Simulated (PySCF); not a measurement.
# AlCl (SMILES [Al][Cl]) at 6 levels

We compute a comparison of 6 runs (HF/STO-3G, B2PLYP/aug-cc-pVTZ, CAM-B3LYP/aug-cc-pVTZ, r2SCAN/aug-cc-pVTZ, revPBE/aug-cc-pVTZ, SCS-MP2/aug-cc-pVTZ) of AlCl. Input form: a Python script.

Program for the calculation: PySCF 2.14.0.

5 further runs of the same task are left out: 5 set aside as unsound or not needed.

**What is known from experiment.**

For the free AlCl molecule, ultraviolet absorption in laser-ablated gas cooled by helium puts the A¹Π(v′=0) ← X¹Σ⁺(v=0) Q branch of Al³⁵Cl, a peak of overlapping lines, at 38237.4877 ± 0.0005 cm⁻¹ [1]. Laser-induced fluorescence in a cryogenic buffer-gas beam used the same Q transitions, at a nominal wavelength of 261.5 nm [2]. A Dunham fit to the absorption data, which cover only the 0–0 and 1–1 bands, gives a minimum-to-minimum energy Tₑ of 38253.22 ± 0.02 cm⁻¹ [1]. The Q-branch peak lies about 16 cm⁻¹ below this, chiefly because the zero-point energy is smaller in the A state.

For the A state, the fit gives harmonic frequencies ωₑ of 452.54 ± 0.05 cm⁻¹ (Al³⁵Cl) and 447.19 ± 0.05 cm⁻¹ (Al³⁷Cl) [1]; anharmonicity puts the fundamentals about 11 cm⁻¹ lower. The rotational constants Bₑ are 0.24535 ± 0.00002 and 0.23958 ± 0.00002 cm⁻¹, respectively [1]. The equilibrium bond length is reported as 2.1220 Å [1], but Bₑ implies a bond about 0.002 Å longer, so the third decimal is doubtful.

For the a³Π₁ state, two experimental Tₑ values quoted from earlier work are 24593.84 and 24855.46 cm⁻¹ [1]. Their difference is close to the zero-point energy of the triplet state, so the higher value may refer to its v=0 level, counted from the ground-state minimum, rather than to its own minimum. The same two experiments give a³Π₁–a³Π₀ splittings of 65.84 and 62.36 cm⁻¹, and a³Π₂–a³Π₁ splittings of 64.16 and 64.29 cm⁻¹ [1]; the spread is thus much larger for the lower interval.

Sources

[1] "Spectroscopy on the $A^1\Pi \leftarrow X^1\Sigma^+$ Transition of Buffer-Gas Cooled AlCl" (2021, arXiv:2105.01211)
[2] "Low Duty Cycle Pulsed UV Technique for Spectroscopy of Aluminum Monochloride" (2024, arXiv:2406.03483)

The runs below aren't set against these values.

### 1 Starting point

AlCl has 2 atoms, charge 0, and is taken as a singlet. As SMILES, `[Al][Cl]`. The Al1–Cl2 distance was set to 3.195 Å, away from the relaxed value.

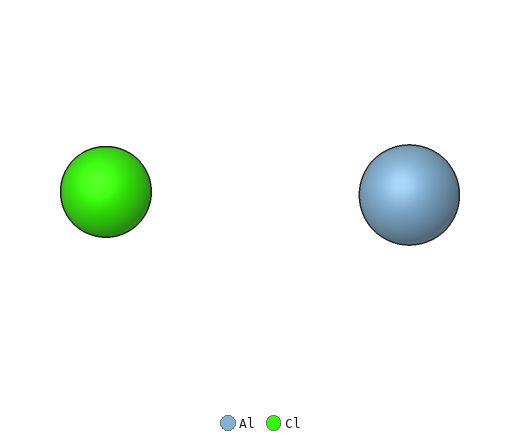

Viewed from a chosen angle; aluminium light blue, chlorine green.

### 2 A single-point energy at HF/STO-3G (run 1)

File calc.py:

```python
from pyscf import gto

system = gto.M(
    atom=[
    ('Al', (0.000000, 0.000000, -1.065087)),
    ('Cl', (0.000000, 0.000000, 2.130113)),
],
    basis='sto-3g',
    charge=0,
    max_memory=1860,
    verbose=3,
)

mf = system.RHF()
mf.conv_tol = 1e-10
mf.kernel()
if not mf.converged:
    mf = mf.newton().run(mf.mo_coeff, mf.mo_occ)

etot = mf.e_tot
print(f'total energy: {etot:.8f} hartree')
```

On the command line:

```console
$ OMP_NUM_THREADS=1 python calc.py
```

The log of the run:

```text
converged SCF energy = -693.552730574216
total energy: -693.55273057 hartree
```

It took 0.6 s on 1 thread of Arm Neoverse V2, shared host; peak memory 0.12 GiB.

### 3 A single-point energy at B2PLYP/aug-cc-pVTZ (run 2)

File geometry.xyz:

```xyz
2

Al     0.000000     0.000000    -1.065087
Cl     0.000000     0.000000     2.130113
```

File input.py:

```python
from pyscf import gto, dft, mp

mol = gto.M(
    atom='geometry.xyz',
    basis='aug-cc-pvtz',
    verbose=4,
    max_memory=1860,
)

calc0 = dft.RKS(mol)
calc0.xc = '0.53*HF + 0.47*B88, 0.73*LYP'
calc0.conv_tol = 1e-10
calc0.grids.level = 5
calc0.kernel()
if not calc0.converged:
    calc0 = calc0.newton().run(calc0.mo_coeff, calc0.mo_occ)

pt = mp.MP2(calc0, frozen=10).run()
etot = calc0.e_tot + 0.27 * pt.e_corr
print('PT2 part  %.8f' % (0.27 * pt.e_corr))
print(f'total energy: {etot:.8f} hartree')
```

On the command line:

```console
$ OMP_NUM_THREADS=1 python input.py
```

The log of the run:

```text
PySCF version 2.14.0

[INPUT] num. atoms = 2
[INPUT] num. electrons = 30
[INPUT] charge = 0
[INPUT] spin (= nelec alpha-beta = 2S) = 0
[INPUT] symmetry False subgroup None
[INPUT] Mole.unit = angstrom
[INPUT] Symbol           X                Y                Z      unit          X                Y                Z       unit  Magmom
[INPUT]  1 Al     0.000000000000   0.000000000000  -1.065087000000 AA    0.000000000000   0.000000000000  -2.012722728835 Bohr   0.0
[INPUT]  2 Cl     0.000000000000   0.000000000000   2.130113000000 AA    0.000000000000   0.000000000000   4.025330184376 Bohr   0.0

nuclear repulsion = 36.6012029335628
number of shells = 26
number of NR pGTOs = 150
number of NR cGTOs = 100
basis = aug-cc-pvtz
ecp = {}

[... 57 lines left out ...]
converged SCF energy = -702.319240001203
[... 1 line left out ...]
******** <class 'pyscf.mp.mp2.RMP2'> ********
nocc = 5, nmo = 90
frozen orbitals 10
E(RMP2) = -702.62241691266  E_corr = -0.303176911457341
E(SCS-RMP2) = -702.623260856956  E_corr = -0.304020855753963
E_corr(same-spin) = -0.0689901207632839
E_corr(oppo-spin) = -0.234186790694057
PT2 part  -0.08185777
total energy: -702.40109777 hartree
```

It took 8.4 s on 1 thread of Arm Neoverse V2, shared host; peak memory 0.47 GiB.

Runs 3 to 5 aren't shown in full; the table further down has their settings and results.

### 4 A single-point energy at SCS-MP2/aug-cc-pVTZ (run 6)

File start.xyz:

```xyz
2

Al     0.000000     0.000000    -1.065087
Cl     0.000000     0.000000     2.130113
```

File calc.py:

```python
from pyscf import gto, scf, mp

mol = gto.Mole()
mol.atom = 'start.xyz'
mol.max_memory = 1860
mol.spin = 0
mol.basis = 'aug-cc-pvtz'
mol.verbose = 4
mol.build()

myscf = scf.RHF(mol)
myscf.conv_tol = 1e-10
myscf.kernel()
if not myscf.converged:
    myscf = myscf.newton().run(myscf.mo_coeff, myscf.mo_occ)

pt = mp.MP2(myscf, frozen=10).run()
e_final = myscf.e_tot + 1.2 * pt.e_corr_os + pt.e_corr_ss / 3
print('E(%s) = %.9f' % ('SCS-MP2', e_final))
```

On the command line:

```console
$ OMP_NUM_THREADS=1 python calc.py
```

The log of the run:

```text
PySCF version 2.14.0

[INPUT] num. atoms = 2
[INPUT] num. electrons = 30
[INPUT] charge = 0
[INPUT] spin (= nelec alpha-beta = 2S) = 0
[INPUT] symmetry False subgroup None
[INPUT] Mole.unit = angstrom
[INPUT] Symbol           X                Y                Z      unit          X                Y                Z       unit  Magmom
[INPUT]  1 Al     0.000000000000   0.000000000000  -1.065087000000 AA    0.000000000000   0.000000000000  -2.012722728835 Bohr   0.0
[INPUT]  2 Cl     0.000000000000   0.000000000000   2.130113000000 AA    0.000000000000   0.000000000000   4.025330184376 Bohr   0.0

nuclear repulsion = 36.6012029335628
number of shells = 26
number of NR pGTOs = 150
number of NR cGTOs = 100
basis = aug-cc-pvtz
ecp = {}

[... 39 lines left out ...]
converged SCF energy = -701.438662613042
[... 1 line left out ...]
******** <class 'pyscf.mp.mp2.RMP2'> ********
nocc = 5, nmo = 90
frozen orbitals 10
E(RMP2) = -701.68195556603  E_corr = -0.243292952987974
E(SCS-RMP2) = -701.683032780387  E_corr = -0.244370167344416
E_corr(same-spin) = -0.0549015879705615
E_corr(oppo-spin) = -0.188391365017413
E(SCS-MP2) = -701.683032780
```

Run time: 2 s. Hardware: 1 thread of Arm Neoverse V2, shared host; peak memory 0.23 GiB.

### 5 The series

| run | level | frozen core orbitals | integration grid | energy (Eh) | dipole moment (D) of the reference | HOMO energy (eV) | LUMO energy (eV) | wall time |
| --- | --- | --- | --- | --- | --- | --- | --- | --- |
| 1 | HF/STO-3G | – | – | -693.552731 | 12.42 | -4.20 | 5.83 | 0.6 s |
| 2 | B2PLYP/aug-cc-pVTZ | 10 | 5 | -702.401098 | 9.20 | -7.69 | -2.18 | 8.4 s |
| 3 | CAM-B3LYP/aug-cc-pVTZ | – | 5 | -702.658139 | 9.05 | -7.96 | -2.20 | 15 s |
| 4 | r2SCAN/aug-cc-pVTZ | – | 5 | -702.575459 | 8.04 | -5.84 | -3.66 | 16 s |
| 5 | revPBE/aug-cc-pVTZ | – | 5 | -702.509264 | 7.74 | -5.58 | -3.74 | 8.1 s |
| 6 | SCS-MP2/aug-cc-pVTZ | 10 | – | -701.683033 | 9.78 | -9.45 | -0.73 | 2 s |

### 6 Outcome

```
                                           quantity          value
                                run 6: total energy  -701.68303 Eh
        run 6: dipole moment (Hartree–Fock density)         9.78 D
         run 6: HOMO energy (Hartree–Fock orbitals)       -9.45 eV
         run 6: LUMO energy (Hartree–Fock orbitals)       -0.73 eV
       run 6: HOMO–LUMO gap (Hartree–Fock orbitals)        8.72 eV
run 6: correlation energy (10 core orbitals frozen)     -244.4 mEh
```

In words: Over runs 1, 2, 3, 4, 5 the dipole moment (its size) runs from 7.74 D (revPBE/aug-cc-pVTZ) to 12.42 D (HF/STO-3G). The two ends differ in method and basis. Over runs 1, 2, 3, 4, 5 the HOMO–LUMO gap runs from 1.84 eV (revPBE/aug-cc-pVTZ) to 10.03 eV (HF/STO-3G). Totals of different functionals can't be ranked against each other. In run 1 the basis is minimal, so the values are rough. All runs together took 49 s, the longest 16 s.
